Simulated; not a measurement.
# TiO2: field-gradient calculation

The run: field-gradient calculation of TiO2 (6 atoms in the cell). Method and program: DFT, r2SCAN, plane-wave PAW, default files, scalar-relativistic, no spin polarisation.

The structure derives from an entry of the Crystallography Open Database. It belongs to a series of runs on one base structure; here: functional r2SCAN. Figures and captions count atoms from 1; the log counts them from 0 in places.

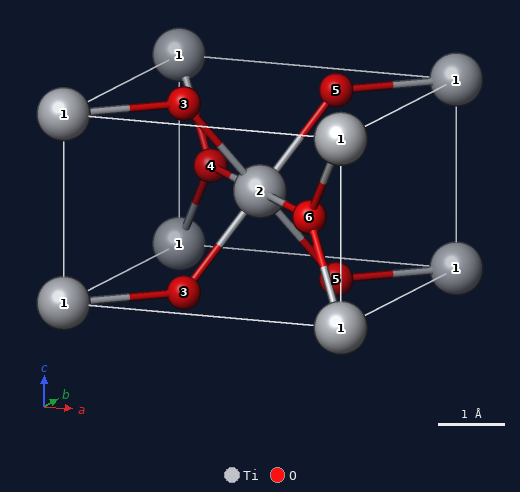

The structure (ball-and-stick view of the cell of the calculation, seen slightly off an axis; atoms are numbered from 1 in the order of the input).

The input:
```yaml
crystal:
  lattice:
    - [4.594, 0.0, 0.0]
    - [0.0, 4.594, 0.0]
    - [0.0, 0.0, 2.959]
  atoms:
    - { symbol: Ti, position: [0.0, 0.0, 0.0] }
    - { symbol: Ti, position: [0.5, 0.5, 0.5] }
    - { symbol: O, position: [0.306, 0.306, 0.0] }
    - { symbol: O, position: [0.194, 0.806, 0.5] }
    - { symbol: O, position: [0.694, 0.694, 0.0] }
    - { symbol: O, position: [0.806, 0.194, 0.5] }
kpoints:
  mp_grid: { grid: [7, 7, 11] }
scf:
  occupations: { method: fermi_dirac, width: 0.01 }
hamiltonian:
  xc: r2scan
  pseudopotentials: { kind: paw }
output:
  forces: true
  stress: true
  populations: true
  efg:
    quadrupole_moments_barn: { Ti: 0.247, O: -0.02558 }
    contact_densities: true
```

Hardware: 1 thread of Arm Neoverse N1, 54 GiB of memory available, shared host.

Run as:
```bash
dft run input.yaml --threads 1 --pin off --max-ram 3072MiB --backend cpu --events-out ev --progress --plain --runs-dir out
```

Log:
```
Engine: dft, aarch64-unknown-linux-gnu
Pseudopotentials: kind: paw
Pseudopotential: Ti, paw, valence charge 12, recommended cutoff 500 eV (meta_gga), Ti.paw
Pseudopotential: O, paw, valence charge 6, recommended cutoff 500 eV (meta_gga), O.paw
Functional definition: r2SCAN
  parameter k0 = 0.174
  parameter k1 = 0.065
  parameter a1 = 4.9479
  exchange = r2scan_x(k0 = k0, k1 = k1, a1 = a1)
  correlation = r2scan_c
Crystal: 6 atoms, lattice volume = 62.449 Å³
Basis set: ecut = 500 eV, 1559 PW (Γ), exchange–correlation on 144×144×96 points (64 copies of the dense FFT grid, shifted against one another)
Bands: 30, of which v1, the nominal top of the filled ones, is band 24 counted from 1 (23 counted from 0)
Symmetry: 16 space group operations
Space group: P42/mnm (ITA 136), of the structure as read, at distance tolerance 4.0e-5 Å
k-points: 60 of 539
Non-local potential: Ti, projectors of the file, l = 0: 3, l = 1: 2, l = 2: 3, l = 3: 1
Non-local potential: O, projectors of the file, l = 0: 2, l = 1: 2, l = 2: 1
PAW form: soft (Blöchl's): semilocal exchange-correlation on the pseudo side does not see the compensation charge
PAW frozen core: Ti, regenerated for the run's functional (the file was generated under x = pbe(κ = 0.804, μ = 0.2195149727645171), c = pbe(β = 0.06672455060314922))
PAW frozen core: O, regenerated for the run's functional (the file was generated under x = pbe(κ = 0.804, μ = 0.2195149727645171), c = pbe(β = 0.06672455060314922))
PAW one-centre angular grid: Ti, 590 points (default); XC on 160 Gauss nodes
PAW one-centre angular grid: O, 302 points (default); XC on 160 Gauss nodes
Initial density: superposition of atomic densities (neutral atoms: chi_scale 0, normalization atom), corrected by the library's trained network
Initial wavefunctions: pseudopotential atomic-orbital guess
Functional: x = r2scan, c = r2scan; τ floored in thin density (d = 2e-4 eV/Å³)
SCF iter   1: F=—  HF=-7292.557608 eV  |F-HF|=—  |Δ(HF+E_count)|=         —  Δρ=2.74e-2  dr2=5.47e-1  dr2_τ=3.87e-1  ethr=1.77e-3  ⟨swp⟩=6.0  Hψ=7419  notcnv=0
preconditioner: auto → Resta (q_TF=auto, 2.611 Å⁻¹)  ε∞=7.3  [insulator: Δε(μ)=2.781 eV  Ē_g=10.568 eV  σ=0.010 eV  W_gap=1.00  n_scr=18 (ndim 8)  ℏωp=26.6 eV  f_vac=0.017  D(μ)=0.00/eV (n_scr^D=0)  ε∞_Penn≈7.3]
SCF iter   2: F=—  HF=-7292.579846 eV  |F-HF|=—  |Δ(HF+E_count)|=   2.22e-2  Δρ=1.21e-2  dr2=4.40e-2  dr2_τ=2.80e-2  ethr=1.14e-3  ⟨swp⟩=3.0  Hψ=3962  notcnv=0  defer=84
SCF iter   3: F=—  HF=-7292.574496 eV  |F-HF|=—  |Δ(HF+E_count)|=   5.35e-3  Δρ=4.04e-3  dr2=6.03e-3  dr2_τ=5.39e-4  ethr=9.17e-5  ⟨swp⟩=2.0  Hψ=2952  notcnv=0  defer=84
SCF iter   4: F=—  HF=-7292.574319 eV  |F-HF|=—  |Δ(HF+E_count)|=   1.77e-4  Δρ=1.16e-3  dr2=4.25e-4  dr2_τ=1.05e-4  ethr=1.26e-5  ⟨swp⟩=2.0  Hψ=2703  notcnv=0  defer=84
SCF iter   5: F=—  HF=-7292.574384 eV  |F-HF|=—  |Δ(HF+E_count)|=   6.54e-5  Δρ=1.82e-4  dr2=2.34e-5  dr2_τ=1.45e-6  ethr=8.86e-7  ⟨swp⟩=2.1  Hψ=2772  notcnv=0  defer=84
SCF iter   6: F=—  HF=-7292.574387 eV  |F-HF|=—  |Δ(HF+E_count)|=   2.80e-6  Δρ=4.70e-5  dr2=1.92e-6  dr2_τ=9.36e-8  ethr=4.88e-8  ⟨swp⟩=2.0  Hψ=3167  notcnv=0  defer=84
SCF iter   7: F=—  HF=-7292.574387 eV  |F-HF|=—  |Δ(HF+E_count)|=   6.08e-8  Δρ=1.99e-5  dr2=2.88e-7  dr2_τ=1.44e-8  ethr=4.00e-9  ⟨swp⟩=2.1  Hψ=2516  notcnv=0  defer=84
SCF iter   8: F=-7292.574387 eV  HF=-7292.574387 eV  |F-HF|=2.03e-9  |Δ(HF+E_count)|=   2.18e-8  Δρ=2.47e-6  dr2=4.29e-9  dr2_τ=7.41e-11  ethr=2.08e-10  ⟨swp⟩=8.8  Hψ=6734  notcnv=0
SCF 1 converged in 8 iterations: F = -7292.574387 eV  dr2 = 4.29e-9
  greatest PAW one-centre occupation: 1.000 electrons in one spin orbital (limit 2), on the Ti atom at site 1 (counted from 0), in its partial waves of l = 0
```

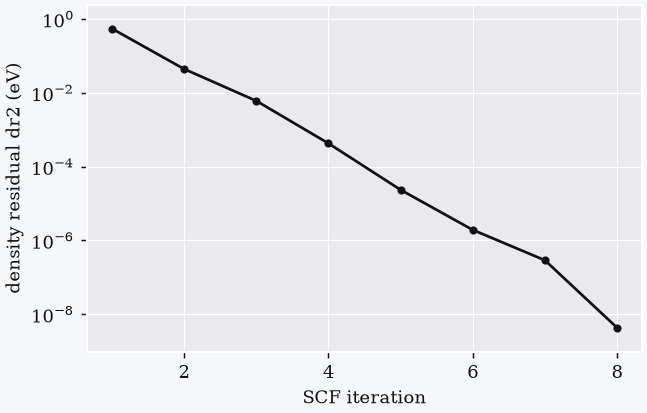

Convergence of the self-consistent field: density residual dr2 against the SCF iteration. The residual falls at every step.

```
SCF converged after 8 iterations
Free energy (F): -7292.574387 eV
Harris-Foulkes:  -7292.574387 eV  (|F-HF|=2.03e-9)
Internal energy: -7292.574387 eV  (E = F + TS)
E sigma→0 (E₀):  -7292.574387 eV
Fermi energy:    9.913950 eV
--- Per-component energies (eV) ---
  E_band       = -441.055983
  E_kinetic    = 1251.279754
  E_local      = -3083.487000  (includes V_loc(G=0)·N_el)
  E_nonlocal   = 191.779234
  E_hartree    = 1172.459942
  E_xc         = -482.964570
  E_vxc        = -693.313461  (∫ρ·V_xc dr)
  E_paw        = -2747.331839  (= ΣΔE_a)
  E_vpaw       = -497.838852  (= ΣTr[D̂ρ^β])
  E_aug_tail   = 0.004727  (compensation charges beyond the density's cutoff)
  E_vtau       = 45.599662  (kinetic-family band-sum trace: ∫τ·v_τ [+ j·A + Jᵃ·Aᵃ] dr)
  E_ewald      = -3593.679957
  E_core_change = -0.634678  (= ΣΔE_core)
  E_smearing   = -0.000000  (= −TS)
  E_closure    = 0.000000  (closes the sum)
  Σ components = -7292.574387   (vs F -7292.574387, Δ=0.00e0)
--- Forces (eV/Å), atoms counted from 1 ---
  atom   1  Ti     0.00000000    -0.00000000     0.00000000
  atom   2  Ti     0.00000000     0.00000000     0.00000000
  atom   3  O     -0.13366790    -0.13366790     0.00000000
  atom   4  O      0.13366790    -0.13366790     0.00000000
  atom   5  O      0.13366790     0.13366790     0.00000000
  atom   6  O     -0.13366790     0.13366790     0.00000000
  max |Σ_I F_I| component: 8.33e-17 eV/Å
--- Stress (GPa, compression-positive) ---
        0.453194       0.000000       0.000000
        0.000000       0.453194       0.000000
        0.000000       0.000000      -0.210937
  P = ⅓ Tr σ = 0.2318 GPa (2.318 kbar)
--- PAW observables at the nuclei: V_zz in 10²¹ V/m², potentials from the cell's mean, atoms counted from 1 ---
  atom   1  Ti V_zz =    -2.709850   η = 0.4869   by run symmetry: allowed   C_q = -16.1844 MHz
            electrostatic potential = -2526.018530 V   contact ρ = 56729.925895 e/Å³
  atom   2  Ti V_zz =    -2.709850   η = 0.4869   by run symmetry: allowed   C_q = -16.1844 MHz
            electrostatic potential = -2526.018530 V   contact ρ = 56729.925895 e/Å³
  atom   3  O  V_zz =    -2.466686   η = 0.9680   by run symmetry: allowed   C_q = +1.5257 MHz
            electrostatic potential = -624.812719 V   contact ρ = 2152.301084 e/Å³
  atom   4  O  V_zz =    -2.466686   η = 0.9680   by run symmetry: allowed   C_q = +1.5257 MHz
            electrostatic potential = -624.812719 V   contact ρ = 2152.301084 e/Å³
  atom   5  O  V_zz =    -2.466686   η = 0.9680   by run symmetry: allowed   C_q = +1.5257 MHz
            electrostatic potential = -624.812719 V   contact ρ = 2152.301084 e/Å³
  atom   6  O  V_zz =    -2.466686   η = 0.9680   by run symmetry: allowed   C_q = +1.5257 MHz
            electrostatic potential = -624.812719 V   contact ρ = 2152.301084 e/Å³
--- Band table (eV; the first three rows and the last of 60) ---
  k-point 0: bands = ["-50.3510", "-50.3335", "-25.6052", "-25.6052", "-25.4252", "-25.4252", "-25.3793", "-25.3436", "-10.4521", "-9.3094", "-8.5289", "-8.5289", "2.9282", "3.3025", "3.8174", "4.8058", "4.8058", "6.1752", "6.1752", "6.7351", "8.0444", "8.3313", "8.3313", "8.7801", "11.0479", "11.4117", "11.5836", "11.6623", "11.6623", "13.5002"]
  k-point 1: bands = ["-50.3474", "-50.3307", "-25.5951", "-25.5951", "-25.4236", "-25.4236", "-25.4167", "-25.3831", "-10.3628", "-9.2567", "-8.5735", "-8.5735", "3.0505", "3.3961", "3.9148", "4.7139", "4.7139", "6.3522", "6.3522", "6.4795", "7.6934", "8.1673", "8.1673", "8.7404", "11.2587", "11.4853", "11.5240", "11.7692", "11.7692", "13.6324"]
  k-point 2: bands = ["-50.3377", "-50.3230", "-25.5672", "-25.5672", "-25.5158", "-25.4876", "-25.4199", "-25.4199", "-10.1153", "-9.1214", "-8.6926", "-8.6926", "3.3900", "3.6496", "4.2030", "4.5903", "4.5903", "5.8765", "6.7050", "6.7050", "6.9166", "7.7350", "7.7350", "8.5766", "11.4111", "11.6321", "11.6869", "12.0416", "12.0416", "13.4655"]
  k-point 59: bands = ["-50.3023", "-50.3022", "-25.8202", "-25.8182", "-25.4587", "-25.4557", "-25.4291", "-25.4289", "-9.2250", "-9.1579", "-8.8851", "-8.8151", "3.8431", "4.0228", "4.1828", "4.3124", "5.1010", "5.2459", "6.0413", "6.0614", "7.4116", "7.4612", "7.9780", "8.0486", "11.5592", "11.7737", "12.3543", "12.3647", "12.3962", "12.5996"]
--- Löwdin populations: 6 sites ---
  site symbol       q [e]
     0     Ti     10.5392
     1     Ti     10.5392
     2      O      6.6894
     3      O      6.6894
     4      O      6.6894
     5      O      6.6894
  spilling = 0.003412 (of n_electrons = 48.000000)
```

File populations.tsv:
```
# site	symbol	l	j	q
# orbitals = lowdin
# n_electrons = 48.000000
# spilling = 0.003412
0	Ti	0_3S	-	1.926667
0	Ti	0_4S	-	0.435103
0	Ti	1_3P	-	5.987866
0	Ti	2_3D	-	2.189596
1	Ti	0_3S	-	1.926667
1	Ti	0_4S	-	0.435103
1	Ti	1_3P	-	5.987866
1	Ti	2_3D	-	2.189596
2	O	0_2S	-	1.760979
2	O	1_2P	-	4.928466
3	O	0_2S	-	1.760979
3	O	1_2P	-	4.928466
4	O	0_2S	-	1.760979
4	O	1_2P	-	4.928466
5	O	0_2S	-	1.760979
5	O	1_2P	-	4.928466
```

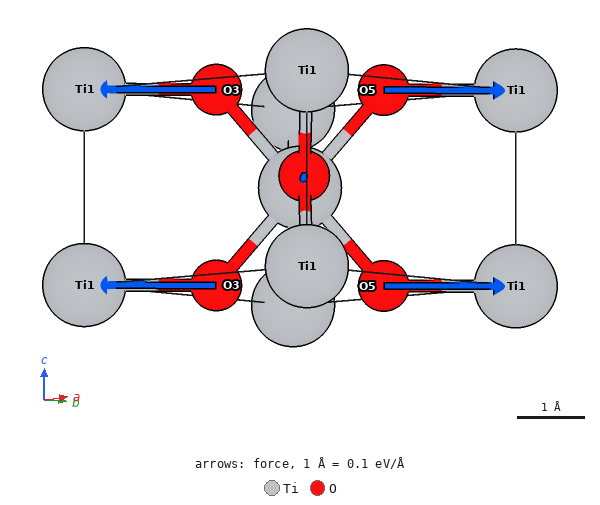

Forces on the atoms as blue arrows (ball-and-stick view of the cell of the calculation, seen at an oblique angle; atoms are numbered from 1 in the order of the input). The largest act on all 4 O atoms (0.19 eV/Å). The geometry is not a stationary point of this energy.

Results in brief:

```csv
quantity,value
outcome,converged
space group (tolerance 0.01 Å),P4₂/mnm (136)
electrons treated,48
free energy,−7292.5744 eV
Fermi energy,9.914 eV
gap on the k-point mesh,2.27 eV
pressure,0.23 GPa
field gradient V_zz (10²¹ V/m²),"Ti −2.71, Ti −2.71, O −2.47, O −2.47, O −2.47, O −2.47"
largest force (length of the vector),0.189 eV/Å
wall time,40 s
peak memory,0.53 GiB
```
